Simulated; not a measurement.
## Charge state 0 of Na_Si in SiC (F-43m)

How does the lattice of SiC (F-43m) respond to Na_Si at charge 0, and which states lie at the filling edge? The model is a cell of 54 host atoms with 1 Si taken out and 1 Na put in.

Method: plane-wave PAW DFT, r2SCAN; relaxation and single points of a defect supercell.

## Step 1: The starting structure

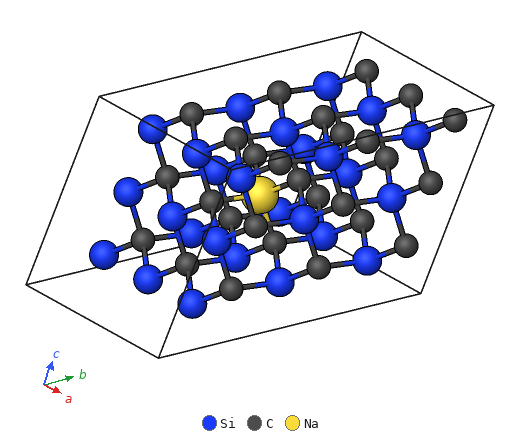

The cell as given, slightly off an axis (silicon blue, carbon dark grey, sodium yellow).

The cell holds 54 atoms: 26 Si, 27 C and 1 Na. Cell: a = 9.242 Å, b = 9.242 Å, c = 9.242 Å, α = 60.0°, β = 60.0°, γ = 60.0°. It derives from SiC (space group F-43m). Nearest the centre at fractional (0.333, 0.667, 0.667): Na35 at 0.00 Å, C30 at 1.89 Å, C34 at 1.89 Å, C36 at 1.89 Å, C18 at 1.89 Å, Si25 at 3.08 Å, Si23 at 3.08 Å, Si13 at 3.08 Å.

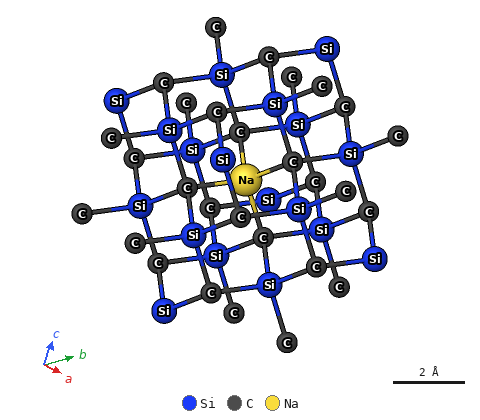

The atoms within 5 Å of the centre.

Structure file:

```xyz
54
Lattice="0.0000 6.5349 6.5349 6.5349 0.0000 6.5349 6.5349 6.5349 0.0000" Properties=species:S:1:pos:R:3 pbc="T T T"
Si    0.0000    0.0000    0.0000
C     1.0891    1.0891    1.0891
Si    2.1783    2.1783    0.0000
C     3.2674    3.2674    1.0891
Si    4.3566    4.3566    0.0000
C     5.4457    5.4457    1.0891
Si    2.1783    0.0000    2.1783
C     3.2674    1.0891    3.2674
Si    4.3566    2.1783    2.1783
C     5.4457    3.2674    3.2674
Si    6.5349    4.3566    2.1783
C     7.6240    5.4457    3.2674
Si    4.3566    0.0000    4.3566
C     5.4457    1.0891    5.4457
Si    6.5349    2.1783    4.3566
C     7.6240    3.2674    5.4457
Si    8.7132    4.3566    4.3566
C     9.8023    5.4457    5.4457
Si    0.0000    2.1783    2.1783
C     1.0891    3.2674    3.2674
Si    2.1783    4.3566    2.1783
C     3.2674    5.4457    3.2674
Si    4.3566    6.5349    2.1783
C     5.4457    7.6240    3.2674
Si    2.1783    2.1783    4.3566
C     3.2674    3.2674    5.4457
Si    4.3566    4.3566    4.3566
C     5.4457    5.4457    5.4457
Si    6.5349    6.5349    4.3566
C     7.6240    7.6240    5.4457
Si    4.3566    2.1783    6.5349
C     5.4457    3.2674    7.6240
Si    6.5349    4.3566    6.5349
C     7.6240    5.4457    7.6240
Na    8.7132    6.5349    6.5349
C     9.8023    7.6240    7.6240
Si    0.0000    4.3566    4.3566
C     1.0891    5.4457    5.4457
Si    2.1783    6.5349    4.3566
C     3.2674    7.6240    5.4457
Si    4.3566    8.7132    4.3566
C     5.4457    9.8023    5.4457
Si    2.1783    4.3566    6.5349
C     3.2674    5.4457    7.6240
Si    4.3566    6.5349    6.5349
C     5.4457    7.6240    7.6240
Si    6.5349    8.7132    6.5349
C     7.6240    9.8023    7.6240
Si    4.3566    4.3566    8.7132
C     5.4457    5.4457    9.8023
Si    6.5349    6.5349    8.7132
C     7.6240    7.6240    9.8023
Si    8.7132    8.7132    8.7132
C     9.8023    9.8023    9.8023
```

Screening for the image-charge correction: ε∞ = 7.06, ε0 = 10.43, computed on the host (DFPT, PBEsol, on the r2SCAN cell), and a cell off the functional's own equilibrium shifts the ionic part.

The cell's shortest repeat is 9.2 Å.

The total moment is held at 3 μB.

## Step 2: Geometry, r2SCAN

Random displacements of about 0.05 Å break the site symmetry at the start, so that the relaxation can reach a distorted minimum if there is one. Forces are taken on a 2×2×2 shifted mesh. The moment is locked at 3 μB to get this spin state; other moments, where tried, are runs of their own.

q0_M3.relax/input.yaml

```yaml
crystal:
  lattice:
    - [0.0, 2.17829624, 2.17829624]
    - [2.17829624, 0.0, 2.17829624]
    - [2.17829624, 2.17829624, 0.0]
  atoms:
    - { symbol: Si, position: [0.0, 0.0, 0.0] }
    - { symbol: C, position: [0.25, 0.25, 0.25] }
  supercell: [3, 3, 3]
  defects: [{ substitution: { at: 34, symbol: Na } }]
basis:
  ecutwfc: 500
  xc_grid: 2
hamiltonian:
  xc: r2scan
  pseudopotentials: { kind: paw, paw: { folder: soft_1 } }
kpoints:
  mp_grid: { grid: [2, 2, 2], shift: [0.5, 0.5, 0.5] }
magnetization:
  spin_polarized: true
  initial_magnetization: 3
  spin_locking: { lock_magnetization: hard }
scf:
  occupations: { method: fixed }
  max_iter: 80
output:
  forces: true
  charged_corrections: { epsilon: 7.06, static_epsilon: 10.43 }
relax:
  f_tol: 0.02
  max_steps: 80
  random_displacement: { amplitude: 0.05, seed: 7477 }
checkpoint:
  write: "../q0_M3.relax.run"
  compress: false
  write_wavefunctions: true
  write_every: 100000
```

The run is started by

```
dft run input.yaml --threads 4 --pin off --max-ram 7536MiB --backend cpu --events-out ev --progress --plain --runs-dir out
```

Numbers of over 12 decimals in the logs are rounded to 6 here.

Output:

```text
[... repeated set-up lines and file paths are left out, and long positions are rounded to six places ...]
Warning: This run holds its total moment fixed (magnetization.spin_locking.lock_magnetization: hard) and mixes its density by anderson or broyden (scf.mixing.algorithm, typed or taken by auto). [...]
Engine: dft, aarch64-unknown-linux-gnu
Pseudopotentials: kind: paw
Pseudopotential: Si, paw, valence charge 4, recommended cutoff 500 eV (meta_gga), soft_1/Si.paw
Pseudopotential: C, paw, valence charge 4, recommended cutoff 500 eV (meta_gga), soft_1/C.paw
Pseudopotential: Na, paw, valence charge 9, recommended cutoff 500 eV (meta_gga), soft_1/Na.paw
Functional definition: r2SCAN
  parameter k0 = 0.174
  parameter k1 = 0.065
  parameter a1 = 4.9479
  exchange = r2scan_x(k0 = k0, k1 = k1, a1 = a1)
  correlation = r2scan_c
Crystal: 54 atoms, lattice volume = 558.142 Å³
Basis set: ecut = 500 eV, 14163 PW (Γ), exchange–correlation on 144×144×144 points (8 copies of the dense FFT grid, shifted against one another)
Bands: 166, of which v1, the nominal top of the filled ones, is band 111 counted from 1 (110 counted from 0)
Symmetry: 1 space group operations
k-points: 4 of 8 (time reversal used)
Non-local potential: Si, projectors of the file, l = 0: 2, l = 1: 2, l = 2: 1
Non-local potential: C, projectors of the file, l = 0: 2, l = 1: 2, l = 2: 1
Non-local potential: Na, projectors of the file, l = 0: 3, l = 1: 2, l = 2: 1
PAW form: soft (Blöchl's): semilocal exchange-correlation on the pseudo side does not see the compensation charge
PAW frozen core: Si, regenerated for the run's functional (the file was generated under x = pbe(κ = 0.804, μ = 0.219515), c = pbe(β = 0.066725))
PAW frozen core: C, regenerated for the run's functional (the file was generated under x = pbe(κ = 0.804, μ = 0.219515), c = pbe(β = 0.066725))
PAW frozen core: Na, regenerated for the run's functional (the file was generated under x = pbe(κ = 0.804, μ = 0.219515), c = pbe(β = 0.066725))
PAW one-centre angular grid: Si, 302 points (default); XC on 160 Gauss nodes
PAW one-centre angular grid: C, 302 points (default); XC on 219 of its mesh's 2255 points in the sphere
PAW one-centre angular grid: Na, 302 points (default); XC on 317 of its mesh's 2451 points in the sphere
Initial density: superposition of atomic densities (chi_scale 0.1, normalization cell, long waves kept (reshape's long-wave potential 0.17 eV rms))
Starting moments: Σ|m| = 3 μB on 54 of 54 sites
Initial wavefunctions: pseudopotential atomic-orbital guess
Functional: x = r2scan, c = r2scan; τ floored in thin density (d = 2e-4 eV/Å³)
SCF iter   1: F=—  HF=-24940.362768 eV  |F-HF|=—  |Δ(HF+E_count)|=         —  Δρ=7.44e-2 (↑7.44e-2 ↓6.97e-2)  dr2=1.59e2  dr2_τ=3.68e0  dr2_m=1.16e-1  M=3.000 μB ∫|m|=3.000 μB  β_m=1.20  ethr=3.10e-3  ⟨swp⟩=5.0  Hψ=4576  notcnv=0  defer=408
preconditioner: auto → Resta (q_TF=auto, 2.338 Å⁻¹)  ε∞=3.9  [insulator: Δε(μ)=0.025 eV  Ē_g=13.466 eV  n_scr=112 (ndim 8)  ℏωp=22.9 eV  f_vac=0.000  ε∞_Penn≈3.9]
spin=Collinear: Resta preconditioning applied to the charge; magnetization (m = ρ↑ − ρ↓) channel mixes plain (no charge-response kernel on spin).
SCF iter   2: F=—  HF=-24911.044341 eV  |F-HF|=—  |Δ(HF+E_count)|=    2.93e1  Δρ=4.36e-2 (↑4.23e-2 ↓4.36e-2)  dr2=4.78e1  dr2_τ=2.76e-1  dr2_m=3.85e-1  M=3.000 μB ∫|m|=3.462 μB  β_m=1.20  ethr=3.10e-3  ⟨swp⟩=3.1  Hψ=2314  notcnv=0  defer=423  κ⁻¹=1.0e0(r=1)
SCF iter   3: F=—  HF=-24902.761246 eV  |F-HF|=—  |Δ(HF+E_count)|=    8.28e0  Δρ=2.00e-2 (↑2.00e-2 ↓1.93e-2)  dr2=7.25e0  dr2_τ=6.67e-2  dr2_m=1.05e-1  M=3.000 μB ∫|m|=3.526 μB  β_m=1.20  ethr=3.10e-3  ⟨swp⟩=3.5  Hψ=2113  notcnv=0  defer=420  κ⁻¹=1.3e-1(r=2)
SCF iter   4: F=—  HF=-24903.020187 eV  |F-HF|=—  |Δ(HF+E_count)|=   2.59e-1  Δρ=1.11e-2 (↑1.11e-2 ↓1.08e-2)  dr2=1.54e0  dr2_τ=1.00e-2  dr2_m=8.07e-3  M=3.000 μB ∫|m|=3.421 μB  β_m=1.20  ethr=3.10e-3  ⟨swp⟩=3.0  Hψ=2011  notcnv=0  defer=420  κ⁻¹=1.4e-2(r=3)
SCF iter   5: F=—  HF=-24903.254080 eV  |F-HF|=—  |Δ(HF+E_count)|=   2.34e-1  Δρ=6.31e-3 (↑6.12e-3 ↓6.31e-3)  dr2=5.01e-1  dr2_τ=3.13e-3  dr2_m=2.15e-3  M=3.000 μB ∫|m|=3.326 μB  β_m=1.20  ethr=6.98e-4  ⟨swp⟩=2.0  Hψ=962  notcnv=0  defer=424  κ⁻¹=2.8e-3(r=4)
SCF iter   6: F=—  HF=-24903.340055 eV  |F-HF|=—  |Δ(HF+E_count)|=   8.60e-2  Δρ=1.26e-3 (↑1.26e-3 ↓1.21e-3)  dr2=2.06e-2  dr2_τ=2.65e-4  dr2_m=1.92e-3  M=3.000 μB ∫|m|=3.346 μB  β_m=1.20  ethr=2.27e-4  ⟨swp⟩=3.0  Hψ=1809  notcnv=0  defer=426  κ⁻¹=4.7e-4(r=5)
SCF iter   7: F=—  HF=-24903.348241 eV  |F-HF|=—  |Δ(HF+E_count)|=   8.19e-3  Δρ=6.16e-4 (↑6.16e-4 ↓6.05e-4)  dr2=5.03e-3  dr2_τ=5.24e-5  dr2_m=6.47e-5  M=3.000 μB ∫|m|=3.329 μB  β_m=1.20  ethr=9.31e-6  ⟨swp⟩=3.0  Hψ=1901  notcnv=0  defer=428  κ⁻¹=5.8e-5(r=6)
SCF iter   8: F=—  HF=-24903.349336 eV  |F-HF|=—  |Δ(HF+E_count)|=   1.09e-3  Δρ=3.70e-4 (↑3.66e-4 ↓3.70e-4)  dr2=1.59e-3  dr2_τ=1.45e-5  dr2_m=9.51e-6  M=3.000 μB ∫|m|=3.324 μB  β_m=1.20  ethr=2.28e-6  ⟨swp⟩=2.5  Hψ=2011  notcnv=0  defer=428  κ⁻¹=6.9e-6(r=7)
SCF iter   9: F=—  HF=-24903.349974 eV  |F-HF|=—  |Δ(HF+E_count)|=   6.38e-4  Δρ=1.41e-4 (↑1.41e-4 ↓1.38e-4)  dr2=2.44e-4  dr2_τ=2.38e-6  dr2_m=6.10e-6  M=3.000 μB ∫|m|=3.324 μB  β_m=1.20  ethr=7.21e-7  ⟨swp⟩=3.0  Hψ=1797  notcnv=0  defer=428  κ⁻¹=2.4e-6(r=8)
SCF iter  10: F=—  HF=-24903.350110 eV  |F-HF|=—  |Δ(HF+E_count)|=   1.36e-4  Δρ=4.93e-5 (↑4.50e-5 ↓4.93e-5)  dr2=4.39e-5  dr2_τ=2.94e-7  dr2_m=1.05e-6  M=3.000 μB ∫|m|=3.324 μB  β_m=1.20  ethr=1.10e-7  ⟨swp⟩=2.9  Hψ=1772  notcnv=0  defer=428  κ⁻¹=1.5e-6(r=8)
SCF iter  11: F=-24903.350119 eV  HF=-24903.350120 eV  |F-HF|=1.52e-6  |Δ(HF+E_count)|=   1.03e-5  Δρ=1.93e-5 (↑1.92e-5 ↓1.93e-5)  dr2=6.32e-6  dr2_τ=5.94e-8  dr2_m=1.89e-7  M=3.000 μB ∫|m|=3.324 μB  ethr=4.52e-9  ⟨swp⟩=4.1  Hψ=3738  notcnv=0
SCF 1 converged in 11 iterations: F = -24903.350119 eV  dr2 = 6.32e-6
  greatest PAW one-centre occupation: 1.002 electrons in one spin orbital (limit 2), on the Na atom at site 34 (counted from 0), in its partial waves of l = 0
relax step   1: F+E_penalty+E_count = -24903.35011890 eV  Δ(F+E_penalty+E_count) = +0.000e0 eV  max|allowed force component| = 5.104e0 eV/Å  Δτ_max = 0.0000 Å  (11 SCF iters, dr2 threshold 1.00e-5 eV, accepted)
[... the SCF cycles and remarks between the steps are left out from here to the last step ...]
relax step   2: F+E_penalty+E_count = -24907.05421266 eV  Δ(F+E_penalty+E_count) = -3.704e0 eV  max|allowed force component| = 2.606e0 eV/Å  Δτ_max = 0.1531 Å  (8 SCF iters, dr2 threshold 1.00e-4 eV, accepted)
relax step   3: F+E_penalty+E_count = -24908.37984959 eV  Δ(F+E_penalty+E_count) = -1.326e0 eV  max|allowed force component| = 2.450e-1 eV/Å  Δτ_max = 0.1599 Å  (8 SCF iters, dr2 threshold 1.00e-4 eV, accepted)
relax step   4: F+E_penalty+E_count = -24908.38557617 eV  Δ(F+E_penalty+E_count) = -5.727e-3 eV  max|allowed force component| = 1.777e-1 eV/Å  Δτ_max = 0.0431 Å  (8 SCF iters, dr2 threshold 3.75e-6 eV, accepted)
relax step   5: F+E_penalty+E_count = -24908.39802849 eV  Δ(F+E_penalty+E_count) = -1.245e-2 eV  max|allowed force component| = 5.950e-2 eV/Å  Δτ_max = 0.0387 Å  (8 SCF iters, dr2 threshold 1.97e-6 eV, accepted)
SCF iter   1: F=—  HF=-24908.398690 eV  |F-HF|=—  |Δ(HF+E_count)|=         —  Δρ=1.80e-4 (↑1.70e-4 ↓1.80e-4)  dr2=6.30e-4  dr2_τ=1.67e-4  dr2_m=2.85e-5  M=3.000 μB ∫|m|=3.305 μB  β_m=1.20  ethr=2.60e-6  ⟨swp⟩=5.0  Hψ=2670  notcnv=0  defer=426
SCF iter   2: F=—  HF=-24908.399054 eV  |F-HF|=—  |Δ(HF+E_count)|=   3.64e-4  Δρ=1.14e-4 (↑1.14e-4 ↓1.14e-4)  dr2=2.96e-4  dr2_τ=1.39e-6  dr2_m=1.05e-6  M=3.000 μB ∫|m|=3.305 μB  β_m=1.20  ethr=2.85e-7  ⟨swp⟩=2.0  Hψ=2284  notcnv=0  defer=427  κ⁻¹=1.0e0(r=1)
SCF iter   3: F=—  HF=-24908.399001 eV  |F-HF|=—  |Δ(HF+E_count)|=   5.33e-5  Δρ=5.98e-5 (↑5.95e-5 ↓5.98e-5)  dr2=7.79e-5  dr2_τ=4.06e-7  dr2_m=2.17e-7  M=3.000 μB ∫|m|=3.305 μB  β_m=1.20  ethr=1.34e-7  ⟨swp⟩=2.5  Hψ=1611  notcnv=0  defer=402  κ⁻¹=1.9e-1(r=2)
SCF iter   4: F=—  HF=-24908.398762 eV  |F-HF|=—  |Δ(HF+E_count)|=   2.39e-4  Δρ=2.14e-5 (↑2.14e-5 ↓2.02e-5)  dr2=1.11e-5  dr2_τ=5.35e-8  dr2_m=8.05e-8  M=3.000 μB ∫|m|=3.305 μB  β_m=1.20  ethr=3.52e-8  ⟨swp⟩=2.0  Hψ=1813  notcnv=0  defer=399  κ⁻¹=1.2e-2(r=3)
SCF iter   5: F=—  HF=-24908.398762 eV  |F-HF|=—  |Δ(HF+E_count)|=   1.30e-7  Δρ=9.79e-6 (↑9.08e-6 ↓9.79e-6)  dr2=1.83e-6  dr2_τ=9.78e-9  dr2_m=3.80e-8  M=3.000 μB ∫|m|=3.305 μB  β_m=1.20  ethr=5.03e-9  ⟨swp⟩=2.0  Hψ=1593  notcnv=0  defer=399  κ⁻¹=3.0e-3(r=4)
SCF iter   6: F=—  HF=-24908.398762 eV  |F-HF|=—  |Δ(HF+E_count)|=   2.87e-7  Δρ=5.57e-6 (↑4.97e-6 ↓5.57e-6)  dr2=5.42e-7  dr2_τ=3.28e-9  dr2_m=6.67e-9  M=3.000 μB ∫|m|=3.305 μB  β_m=1.20  ethr=8.28e-10  ⟨swp⟩=2.4  Hψ=1662  notcnv=0  defer=399  κ⁻¹=8.1e-4(r=5)
SCF iter   7: F=-24908.398762 eV  HF=-24908.398762 eV  |F-HF|=1.10e-8  |Δ(HF+E_count)|=   8.89e-8  Δρ=2.29e-6 (↑2.29e-6 ↓2.08e-6)  dr2=8.65e-8  dr2_τ=7.80e-10  dr2_m=2.35e-9  M=3.000 μB ∫|m|=3.305 μB  ethr=4.52e-11  ⟨swp⟩=3.0  Hψ=4496  notcnv=0
SCF 6 converged in 7 iterations: F = -24908.398762 eV  dr2 = 8.65e-8
relax step   6: F+E_penalty+E_count = -24908.39876214 eV  Δ(F+E_penalty+E_count) = -7.336e-4 eV  max|allowed force component| = 9.942e-3 eV/Å  Δτ_max = 0.0047 Å  (7 SCF iters, accepted)
NSCF: frozen V_eff on 4 k-points
the band table was solved once a step of the walk had ended and its energy, with any forces and stress, was formed, with the checks that follow a solve (7777 applications of the Hamiltonian). They found nothing against the state; [...]
iter 1 solved again at ethr=3.91e-11 eV; its pass at ethr=3.10e-3 eV (dr2=8.64e-8 eV) is discarded
SCF iter   1: F=—  HF=-24908.398762 eV  |F-HF|=—  |Δ(HF+E_count)|=         —  Δρ=2.29e-6 (↑2.29e-6 ↓2.08e-6)  dr2=8.65e-8  dr2_τ=7.80e-10  dr2_m=2.34e-9  M=3.000 μB ∫|m|=3.305 μB  β_m=1.20  ethr=3.91e-11  ⟨swp⟩=1.0  Hψ=3688  notcnv=0
SCF iter   2: F=-24908.398762 eV  HF=-24908.398762 eV  |F-HF|=8.40e-9  |Δ(HF+E_count)|=   1.37e-8  Δρ=1.55e-6 (↑1.55e-6 ↓1.54e-6)  dr2=4.69e-8  dr2_τ=3.16e-10  dr2_m=1.84e-10  M=3.000 μB ∫|m|=3.305 μB  ethr=3.91e-11  ⟨swp⟩=3.2  Hψ=2960  notcnv=0
SCF 7 converged in 2 iterations: F = -24908.398762 eV  dr2 = 4.69e-8
NSCF: frozen V_eff on 4 k-points
the band table was solved once a step of the walk had ended and its energy, with any forces and stress, was formed, with the checks that follow a solve (4941 applications of the Hamiltonian). They found nothing against the state; [...]
SCF converged after 2 iterations
Stability not checked: this state was not tested for a lower state beside it, because the mixer in use, unlike msr1, does not test its closes by its own steps (another_mixer; see scf.mixing.algorithm and scf.lower_state_search)
Magnetization: 3.0000 μB (112.0000 up, 109.0000 down)
Absolute magnetization: 3.3108 μB (∫|ρ↑−ρ↓|, with the PAW one-centre terms)
Spin contamination: 0.0308 ħ² per cell (⟨S²⟩ above its minimum at these occupations)
Per-site moments (μB) at R_I (Å): [(-0.00016132, 0.778289), (0.00155242, 0.778363), (-0.000226072, 0.778355), [... 51 left out ...]
Free energy (F): -24908.398762 eV
Harris-Foulkes:  -24908.398762 eV  (|F-HF|=8.40e-9)
Internal energy: -24908.398762 eV  (E = F + TS)
E sigma→0 (E₀):  -24908.398762 eV
Fermi energy:    9.523873 (↑ 9.523873, ↓ 9.255537) eV
--- Per-component energies (eV) ---
  E_band       = 489.861008
  E_kinetic    = 3692.435680
  E_local      = -4016.295308  (includes V_loc(G=0)·N_el)
  E_nonlocal   = 1454.032480
  E_hartree    = 1379.199263
  E_xc         = -2722.835388
  E_vxc        = -3183.443875  (∫ρ·V_xc dr)
  E_paw        = -16518.951804  (= ΣΔE_a)
  E_vpaw       = -365.247743  (= ΣTr[D̂ρ^β])
  E_aug_tail   = 0.000358  (compensation charges beyond the density's cutoff)
  E_vtau       = 149.982634  (kinetic-family band-sum trace: ∫τ·v_τ [+ j·A + Jᵃ·Aᵃ] dr)
  E_ewald      = -8173.301620
  E_core_change = -2.682423  (= ΣΔE_core)
  E_smearing   = -0.000000  (= −TS)
  E_closure    = -0.000000  (closes the sum)
  Σ components = -24908.398762   (vs F -24908.398762, Δ=0.00e0)
--- Forces (eV/Å), atoms counted from 1 ---
  atom   1  Si    -0.00068816    -0.00064357    -0.00050824
  atom   2  C     -0.00011648    -0.00134914    -0.00042867
  [... 2 atoms left out ...]
  atom   5  Si     0.00094517     0.00244565    -0.00789653
  [... 7 atoms left out ...]
  atom  13  Si    -0.00103725    -0.00489221     0.00328106
  [... 4 atoms left out ...]
  atom  18  C     -0.00153169    -0.00163282     0.00095820
  [... 4 atoms left out ...]
  atom  23  Si    -0.00134631     0.00565848    -0.00151086
  [... 6 atoms left out ...]
  atom  30  C     -0.00218330    -0.00030505    -0.00160764
  atom  31  Si    -0.00339634    -0.00315252     0.00340582
  [... 2 atoms left out ...]
  atom  34  C      0.00419511     0.00391128    -0.00738831
  atom  35  Na     0.00695640     0.00946647     0.00313231
  atom  36  C     -0.00475556    -0.00421396    -0.00258044
  [... 16 atoms left out ...]
  atom  53  Si     0.00396248    -0.00232498    -0.00283167
  [... 1 atom left out ...]
  max |Σ_I F_I| component: 4.68e-3 eV/Å
--- Band table (eV; the first three rows and the last of 8) ---
  k-point 0 ↑: bands = ["-43.2507", "-13.7757", "-13.7753", "-13.7672", [... 158 left out ...] "18.1886", "18.1964", "18.4964", "18.4964"]
  k-point 1 ↑: bands = ["-43.2507", "-13.7758", "-13.7753", "-13.7672", [... 158 left out ...] "17.9759", "17.9831", "18.1422", "18.2443"]
  [... further k-points left out ...]
--- Relaxed structure (6 steps of the walk, 6 accepted, 0 SCFs on fresh bases) ---
  F+E_penalty+E_count = -24908.39876214 eV   max|allowed force component| = 9.942e-3 eV/Å
  atoms:
    - { symbol: Si, position: [-0.000410, -0.000561, 0.000569] }
    - { symbol: C, position: [0.082941, 0.082862, 0.083992] }
    [... 2 atoms left out ...]
    - { symbol: Si, position: [-0.002205, 0.002245, 0.666909] }
    [... 7 atoms left out ...]
    - { symbol: Si, position: [-0.002201, 0.665784, 0.003357] }
    [... 4 atoms left out ...]
    - { symbol: C, position: [0.043882, 0.762515, 0.763649] }
    [... 4 atoms left out ...]
    - { symbol: Si, position: [0.332572, 0.001328, 0.667044] }
    [... 6 atoms left out ...]
    - { symbol: C, position: [0.429144, 0.377338, 0.763605] }
    - { symbol: Si, position: [0.332579, 0.665911, 0.002445] }
    [... 2 atoms left out ...]
    - { symbol: C, position: [0.429284, 0.762620, 0.378054] }
    - { symbol: Na, position: [0.332109, 0.665606, 0.666175] }
    - { symbol: C, position: [0.428387, 0.761728, 0.762863] }
    [... 16 atoms left out ...]
    - { symbol: Si, position: [0.667990, 0.665917, 0.667050] }
    [... 1 atom left out ...]
```

Elapsed: 4.7 min, on 4 threads of Arm Neoverse V2, shared host; peak memory 3.3 GiB; 18 min of CPU time.

(Continued in part 2 of 2.)

[Logs are printed without paths, hosts, clocks, repeated set-up lines and the standing remarks that a program may print on its own settings, such as how far it seeks lower states.]

[Hosts, paths, dates, database ids (printed as entryN), source tags and the programs' standing remarks are cut or masked in the printed files.]

[A defect's name tells the site on which it was built; relaxed atoms can leave that site.]

[For some hosts the program warned that the k-mesh of the response run may be too coarse for force constants and the static dielectric constant; such warnings are not shown here.]
